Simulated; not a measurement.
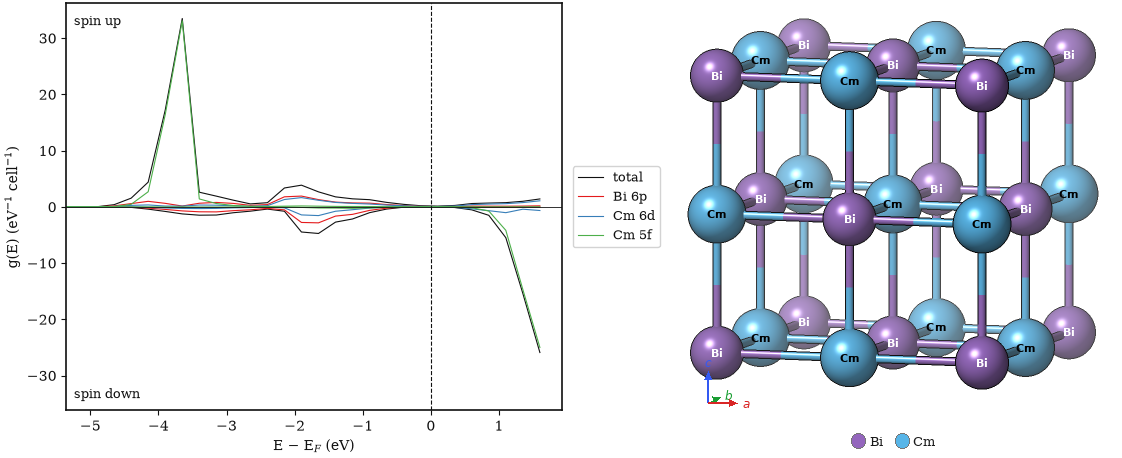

Density of states of CmBi, space group Fm-3m, 4 atoms in the cell, a database entry, rescaled, beside the structure. Method: DFT with r2SCAN, PAW plane waves, spin-polarised, 6×6×6 k mesh, Gaussian smearing of 0.027 eV. Energies are counted from the Fermi level. The partial curves are projected on Löwdin-orthogonalised atomic shells. Spin-down states are drawn negative.

It is a half-metal: only one spin has states at the Fermi level. The density of states at the Fermi level is about 0.17 per eV and cell (mean within 0.25 eV), or 0.043 per atom. By projected weight, the states within 0.3 eV of the Fermi level are Cm 6d (50 %) and Bi 6p (45 %). At the Fermi level spin up gives about 0.17 and spin down about 0.002 states per eV, a polarisation (up − down)/(up + down) of about 1.0. The two spin channels differ: the cell has a net moment of 14.0 μB, with spin up in the majority.

The run may have settled in a state above the lowest, so this need not be the ground state. The cell is at 6 GPa in this functional. Spin-orbit coupling is left out, which matters for Cm and Bi.

Cost: the run behind this (4 atoms in its input) needed 5.6 min (wall time) on one thread (processor not recorded). The program was a development build.
